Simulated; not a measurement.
## CaTiO3 (I4/mcm): G0W0 under other settings

A base run on CaTiO3 (I4/mcm), then changed inputs.

Method: G0W0 on LDA, plane waves, PAW.

## (1) Set-up

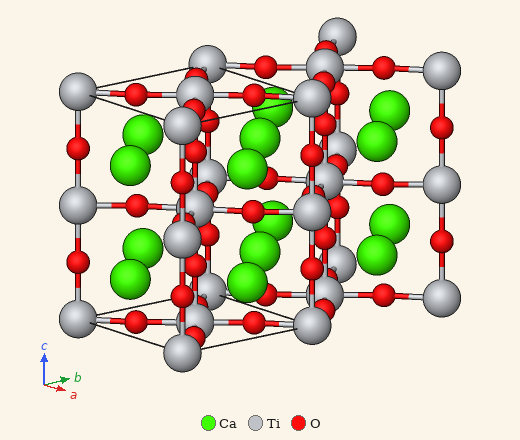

Start, viewed from a free direction; calcium green, titanium light grey, oxygen red. 1×2×1 cells are drawn. This picture shows the conventional cell, with its axes. Some periodic images of atoms are drawn too.

The cell and positions come from the Crystallography Open Database and are kept as given unless a step says otherwise. The default PAW set here is soft_2. Its files were made with PBE.

## (2) The base run: 4×4×4 mesh, 351 empty bands, screening to 120 eV

G0W0 replaces the xc potential by the self-energy, built once from these orbitals. Only a window of levels is corrected, while the sums run over the empty bands that the input names.

input.yaml

```yaml
crystal:
  lattice:
    - [-2.7492, 2.7492, 3.8914]
    - [2.7492, -2.7492, 3.8914]
    - [2.7492, 2.7492, -3.8914]
  atoms:
    - { symbol: Ca, position: [0.75, 0.25, 0.5] }
    - { symbol: Ca, position: [0.25, 0.75, 0.5] }
    - { symbol: Ti, position: [0.0, 0.0, 0.0] }
    - { symbol: Ti, position: [0.5, 0.5, 0.0] }
    - { symbol: O, position: [0.25, 0.25, 0.0] }
    - { symbol: O, position: [0.75, 0.75, 0.0] }
    - { symbol: O, position: [0.7284, 0.2284, 0.9568] }
    - { symbol: O, position: [0.2284, 0.2716, 0.5] }
    - { symbol: O, position: [0.2716, 0.7716, 0.0432] }
    - { symbol: O, position: [0.7716, 0.7284, 0.5] }
kpoints:
  mp_grid: { grid: [4, 4, 4] }
hamiltonian:
  xc: lda
scf:
  occupations: { method: fixed }
gw:
  n_empty_bands: 351
  ecut_chi: 120
  qp_bands: [v3, c3]
  qp_kpoints: band_edges
  screening: { model: contour_deformation }
```

Started as:

```
> dft run input.yaml --threads 3 --pin off --max-ram 64512MiB --backend cuda --events-out ev --progress --plain --runs-dir out --devices 1 --max-vram 24GiB  # rebuilt from the run's record
```

Numbers of over 12 decimals in the logs are rounded to 6 here.

Output:

```text
GPUs: using 1 of 1 available (devices: 1).
Engine: dft, x86_64-unknown-linux-gnu
Pseudopotentials: kind: paw
Pseudopotential: Ca, paw, valence charge 10, recommended cutoff 420 eV (normal), Ca.paw
Pseudopotential: Ti, paw, valence charge 12, recommended cutoff 420 eV (normal), Ti.paw
Pseudopotential: O, paw, valence charge 6, recommended cutoff 420 eV (normal), O.paw
Functional definition: SPW92
  exchange = slater_x
  correlation = pw_c
device memory: the entry about to start is reckoned to put 2.7 GiB on a device that reports 73.6 GiB free (of which the cap on the GPU budget leaves the run 24.0 GiB)
GPU FFT provider: cuFFT
GPU libraries: cuBLAS 13.8.2, cuFFT 12.4.0, cuSOLVER 12.3.4
Crystal: 10 atoms, lattice volume = 117.646 Å³
Basis set: ecut = 420 eV, 2277 PW (Γ)
Bands: 50, of which v1, the nominal top of the filled ones, is band 40 counted from 1 (39 counted from 0)
Symmetry: 16 space group operations
Space group: I4/mcm (ITA 140), of the structure as read, at distance tolerance 4.9e-5 Å
k-points: 13 of 64
Non-local potential: Ca, projectors of the file, l = 0: 3, l = 1: 2, l = 2: 2
Non-local potential: Ti, projectors of the file, l = 0: 3, l = 1: 2, l = 2: 3, l = 3: 1
Non-local potential: O, projectors of the file, l = 0: 2, l = 1: 2, l = 2: 1
PAW form: soft (Blöchl's): semilocal exchange-correlation on the pseudo side does not see the compensation charge
PAW frozen core: Ca, regenerated for the run's functional, and the local potential with it (the file was generated under x = pbe(κ = 0.804, μ = 0.219515), c = pbe(β = 0.066725))
PAW frozen core: Ti, regenerated for the run's functional, and the local potential with it (the file was generated under x = pbe(κ = 0.804, μ = 0.219515), c = pbe(β = 0.066725))
PAW frozen core: O, regenerated for the run's functional, and the local potential with it (the file was generated under x = pbe(κ = 0.804, μ = 0.219515), c = pbe(β = 0.066725))
PAW one-centre angular grid: Ca, 110 points (default); XC on 64 Gauss nodes
PAW one-centre angular grid: Ti, 590 points (default); XC on 64 Gauss nodes
PAW one-centre angular grid: O, 110 points (default); XC on 64 Gauss nodes
Initial density: superposition of atomic densities (neutral atoms: chi_scale 0, normalization atom), corrected by the library's trained network
Initial wavefunctions: pseudopotential atomic-orbital guess
GPU buffer pool allocated for 64000 grid points (all kernels)
GPU transforms: local potential and band sums: pruned to the plane-wave sphere, on 40×40×40
Functional: x = slater, c = lda
SCF iter   1: F=—  HF=-11794.517467 eV  |F-HF|=—  |Δ(HF+E_count)|=         —  Δρ=2.01e-2  dr2=4.54e-1  ethr=1.77e-3  ⟨swp⟩=4.3  Hψ=2353  notcnv=0  defer=78
[...]
E_vxc        = -1148.161924  (∫ρ·V_xc dr)
  E_paw        = -4506.203448  (= ΣΔE_a)
  E_vpaw       = -685.436565  (= ΣTr[D̂ρ^β])
  E_aug_tail   = 0.015251  (compensation charges beyond the density's cutoff)
  E_ewald      = -5812.928791
  E_core_change = 1.799761  (= ΣΔE_core)
  E_smearing   = -0.000000  (= −TS)
  E_closure    = -0.000000  (closes the sum)
  Σ components = -11794.417908   (vs F -11794.417908, Δ=0.00e0)
--- Band table (eV; the first three rows and the last of 13) ---
  k-point 0: bands = [... 36 lower, 8.1753, 8.4555, 8.5808, 8.5808, 10.4410, 10.4410, 10.4471, 12.6974, ... 6 higher]
  k-point 1: bands = [... 36 lower, 7.9114, 7.9646, 7.9704, 8.5654, 10.5097, 11.4818, 11.5058, 12.5404, ... 6 higher]
  k-point 2: bands = [... 36 lower, 6.8943, 7.8759, 7.8907, 8.5274, 10.5910, 12.3128, 12.3258, 12.3304, ... 6 higher]
  k-point 12: bands = [... 36 lower, 6.8809, 7.9211, 7.9211, 8.4661, 10.6200, 12.2822, 12.2822, 12.4746, ... 6 higher]
--- G₀W₀: contour deformation, 7 samples at zero and on the imaginary axis and 1 off it, 64 q-points, 351 empty bands' worth ---
  eigenvalues of the whole cell's RPA ε∞ on this k-mesh (on a slab, of 1 + 4πα/V) = 6.4143, 6.4143, 6.4487; static W/v taken at q = 0 is 0.155624
  bands read: the sum over 391 bands ends inside a degenerate multiplet in 3 slots, whose members it reads at an even weight; the widest, k=5: bands 391 to 392 (counted from 1) at 1/2 each
  gw.qp_kpoints: band_edges: 12 of 13 stored k-points solved, in 1 pass; an edge of the gap read off the rows below is read off those points alone
    valence top: of the k-points left out ik 6 came nearest to being solved in a further pass, in band 40 (counted from 1, as in the quasiparticle table): it holds the edge there only if its correction is more favourable than any solved in that band by at least 0.507 eV; those differ by 0.058 eV
    conduction bottom: of the k-points left out ik 6 came nearest to being solved in a further pass, in band 41 (counted from 1, as in the quasiparticle table): it holds the edge there only if its correction is more favourable than any solved in that band by at least 1.002 eV; those differ by 0.051 eV
    ik  band        ε_KS         Σx   Σc(E_QP)       V_xc       Z   E_QP_lin       E_QP  E_QP is
     0    38      8.4555   -25.5245     4.5483   -20.8126  0.7155     8.2914     8.2919  root
     0    39      8.5808   -25.7241     4.5001   -21.0745  0.7163     8.4308     8.4312  root
     0    40      8.5808   -25.7241     4.5001   -21.0745  0.7163     8.4308     8.4312  root
     0    41     10.4410   -12.7605    -6.4468   -20.7402  0.7379    12.0267    11.9741  root
     0    42     10.4410   -12.7605    -6.4468   -20.7402  0.7379    12.0267    11.9741  root
     0    43     10.4471   -12.6321    -6.5469   -20.7288  0.7379    12.0516    11.9969  root
     1    38      7.9646   -26.0422     4.4758   -21.3985  0.7226     7.7961     7.7967  root
     1    39      7.9704   -25.9940     4.4543   -21.3735  0.7227     7.8037     7.8043  root
[...]
12    40      8.4661   -25.6536     4.5938   -20.8938  0.7148     8.2996     8.3002  root
    12    41     10.6200   -13.0016    -6.8028   -21.3685  0.7308    12.2433    12.1842  root
    12    42     12.2822   -14.8371    -7.0903   -23.4230  0.6919    13.8564    13.7778  root
    12    43     12.2822   -14.8371    -7.0903   -23.4230  0.6919    13.8564    13.7778  root
[key lines of the parts left out:]
SCF converged after 8 iterations
Free energy (F): -11794.417908 eV
Fermi energy:    8.580790 eV
```

Run time: 12 s. Hardware: 1 × NVIDIA H100 80GB HBM3 (shared by 3 runs) with 3 threads of AMD EPYC 7R13 (Zen 3), shared host; peak memory 1.6 GiB; 21 s of CPU time.

Reading the cycles: dr2 is the Hartree energy of the density residual (eV), the measure of convergence; HF is the Harris–Foulkes estimate of the energy, which meets the free energy F at convergence.

This step gave:

| Quantity | Value |
| --- | --- |
| bands summed | 391 |
| RPA ε∞ on this mesh (eigenvalues) | 6.414, 6.414, 6.449 |
| plane waves in the screening matrix | 339 |
| q-points in the mesh | 64 |
| G0W0 gap on the mesh | 3.543 eV |
| k of the valence top | 0, 0, 0 |
| k of the conduction bottom | 0, 0, 0 |
| starting gap on the mesh | 1.860 eV |
| Z at the valence top | 0.7163 |
| Z at the conduction bottom | 0.7379 |
| least direct G0W0 gap on the computed points | 3.543 eV |

The gap on the mesh goes from 1.86 eV to 3.54 eV, a correction of +1.68 eV. Between the two edge states, bare exchange in place of the xc potential would open the gap by 12.63 eV, and correlation takes back 10.95 eV.

## (3) Variant: wider window of levels

input.yaml: that of step 2 with these lines changed.

```diff
@@ -23,6 +23,6 @@
 gw:
-  n_empty_bands: 351
-  ecut_chi: 120
-  qp_bands: [v3, c3]
-  qp_kpoints: band_edges
+  n_empty_bands: 267
+  ecut_chi: 100
+  qp_bands: [v6, c6]
+  qp_kpoints: [[0, 0, 0]]
   screening: { model: contour_deformation }
```

Output:

```text
GPUs: using 1 of 1 available (devices: 1).
[...]
GPU FFT provider: cuFFT
GPU libraries: cuBLAS 13.8.2, cuFFT 12.4.0, cuSOLVER 12.3.4
Crystal: 10 atoms, lattice volume = 117.646 Å³
Basis set: ecut = 420 eV, 2277 PW (Γ)
Bands: 50, of which v1, the nominal top of the filled ones, is band 40 counted from 1 (39 counted from 0)
[... 1 set-up line as in the run before ...]
[...]
k-points: 13 of 64
[...]
GPU buffer pool allocated for 64000 grid points (all kernels)
[...]
SCF iter   1: F=—  HF=-11794.517467 eV  |F-HF|=—  |Δ(HF+E_count)|=         —  Δρ=2.01e-2  dr2=4.54e-1  ethr=1.77e-3  ⟨swp⟩=4.3  Hψ=2353  notcnv=0  defer=78
[...]
SCF iter   8: F=-11794.417908 eV  HF=-11794.417908 eV  |F-HF|=4.80e-8  |Δ(HF+E_count)|=   2.11e-7  Δρ=8.11e-6  dr2=6.93e-8  ethr=1.25e-10  ⟨swp⟩=12.3  Hψ=3086  notcnv=0
SCF 1 converged in 8 iterations: F = -11794.417908 eV  dr2 = 6.93e-8
[...]
NSCF: frozen V_eff on 13 k-points
[...]
G₀W₀ screening: q 1/13
[... further progress lines ...]
[...]
SCF converged after 8 iterations
Free energy (F): -11794.417908 eV
[...]
Internal energy: -11794.417908 eV  (E = F + TS)
E sigma→0 (E₀):  -11794.417908 eV
Fermi energy:    8.580790 eV
[...]
--- Band table (eV; the first three rows and the last of 13) ---
  k-point 0: bands = [... 36 lower, 8.1753, 8.4555, 8.5808, 8.5808, 10.4410, 10.4410, 10.4471, 12.6974, ... 6 higher]
  k-point 1: bands = [... 36 lower, 7.9114, 7.9646, 7.9704, 8.5654, 10.5097, 11.4818, 11.5058, 12.5404, ... 6 higher]
  k-point 2: bands = [... 36 lower, 6.8943, 7.8759, 7.8907, 8.5274, 10.5910, 12.3128, 12.3258, 12.3304, ... 6 higher]
  k-point 12: bands = [... 36 lower, 6.8809, 7.9211, 7.9211, 8.4661, 10.6200, 12.2822, 12.2822, 12.4746, ... 6 higher]
[...]
`?` marks the rows in doubt; gw_qp.tsv's column doubts and the gw_qp event give each row's grounds
[...]
0    35      8.1616   -26.2765     4.5805   -21.6299  0.7265     8.0955     8.0956  root
     0    36      8.1753   -26.2097     4.5627   -21.5831  0.7263     8.1114     8.1115  root
     0    37      8.1753   -26.2097     4.5627   -21.5831  0.7263     8.1114     8.1115  root
     0    38      8.4555   -25.5245     4.6360   -20.8126  0.7175     8.3795     8.3797  root
     0    39      8.5808   -25.7241     4.5912   -21.0745  0.7183     8.5223     8.5224  root
     0    40      8.5808   -25.7241     4.5912   -21.0745  0.7183     8.5223     8.5224  root
     0    41     10.4410   -12.7605    -6.3497   -20.7402  0.7391    12.1358    12.0711  root
     0    42     10.4410   -12.7605    -6.3497   -20.7402  0.7391    12.1358    12.0711  root
     0    43     10.4471   -12.6321    -6.4522   -20.7288  0.7391    12.1586    12.0916  root
     0    44     12.6974   -14.9326    -7.1144   -23.8266  0.7093    14.5973    14.4771  root ?
     0    45     13.0161   -16.0875    -6.5290   -24.5556  0.7299    15.0432    14.9552  root
     0    46     13.0165   -14.2771    -8.0698   -23.9666  0.6716    14.7581    14.6362  root ?
```

Elapsed: 23 s, on 1 × NVIDIA H100 80GB HBM3 (shared by 3 runs) with 3 threads; peak memory 1.3 GiB; 39 s of CPU time.

The G0W0 gap over the points asked for is 3.549 eV.

Absolute levels on the run's own zero. QP, by row:

```tsv
k index	band	KS (eV)	Sigma_x (eV)	Sigma_c (eV)	Vxc (eV)	Z	QP linearised (eV)	QP (eV)	source	doubts
0	35	8.162	-26.28	4.58	-21.63	0.7265	8.095	8.096	root	
0	36	8.175	-26.21	4.563	-21.58	0.7263	8.111	8.111	root	
0	37	8.175	-26.21	4.563	-21.58	0.7263	8.111	8.111	root	
0	38	8.456	-25.52	4.636	-20.81	0.7175	8.38	8.38	root	
0	39	8.581	-25.72	4.591	-21.07	0.7183	8.522	8.522	root	
0	40	8.581	-25.72	4.591	-21.07	0.7183	8.522	8.522	root	
0	41	10.44	-12.76	-6.35	-20.74	0.7391	12.14	12.07	root	
0	42	10.44	-12.76	-6.35	-20.74	0.7391	12.14	12.07	root	
0	43	10.45	-12.63	-6.452	-20.73	0.7391	12.16	12.09	root	
0	44	12.7	-14.93	-7.114	-23.83	0.7093	14.6	14.48	root	energies_apart
0	45	13.02	-16.09	-6.529	-24.56	0.7299	15.04	14.96	root	
0	46	13.02	-14.28	-8.07	-23.97	0.6716	14.76	14.64	root	energies_apart
```

Against the base:

```tsv
setting	base	variant
empty bands	351	267
screening cutoff (eV)	120	100
levels asked	v3 to c3	v6 to c6
points asked	band edges	[[0, 0, 0]]
```

```tsv
quantity	variant	base
least direct G0W0 gap on the computed points	3.549	3.543
```

## (4) What came out

```yaml
base: 3.54 eV, 12 s
wider_window_of_levels: 3.55 eV (at Γ alone), 23 s
```

**Reading.** Wider window of levels: the direct gap at Γ is 3.55 eV. The variant differs from the base in empty bands, screening cutoff, levels asked and points asked together, so the change can't be laid to one of them. All runs here use a coarse mesh and modest cutoffs; they test settings and are not final values.

[Paths, hosts, dates, memory and timing lines, banners, echoed tables and standing remarks are left out of the program output.]

[Logs are printed without paths, hosts, clocks, repeated set-up lines and the standing remarks that a program may print on its own settings, such as how far it seeks lower states.]

[Runs of the session that timed out or met a known fault of the program may be left out.]

[Cells called generated may have been cut or substituted from an entry of the Crystallography Open Database or the Materials Project.]

[Hosts, paths, dates, database ids (printed as entryN), source tags and the programs' standing remarks are cut or masked in the printed files.]
